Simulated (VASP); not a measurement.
# Infrared lines of Mg₂Si

Mg₂Si in the cubic space group Fm3̄m, with a = 6.324 Å. Zone-centre modes computed with PBEsol in VASP (12 × 12 × 12 k-points), at the computed lattice constants. Each line is drawn with a width of 12 cm⁻¹, chosen for the plot; the lines are those of transverse modes, and the longitudinal ones of polar modes lie higher.

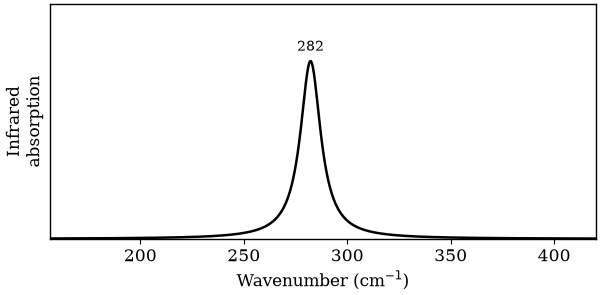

The primitive cell has three atoms, so there are 6 optical modes at the zone centre; they fall on two frequencies. Only the mode at 282.2 cm⁻¹ shows in the infrared spectrum.

The run (VASP, DFPT phonons and dielectric response, PBEsol, Mg2Si, 3 atoms, k-mesh 12×12×12, cutoff 500 eV) took 1.9 min on 4 MPI ranks of Intel Xeon 6975P-C (Granite Rapids), shared host.
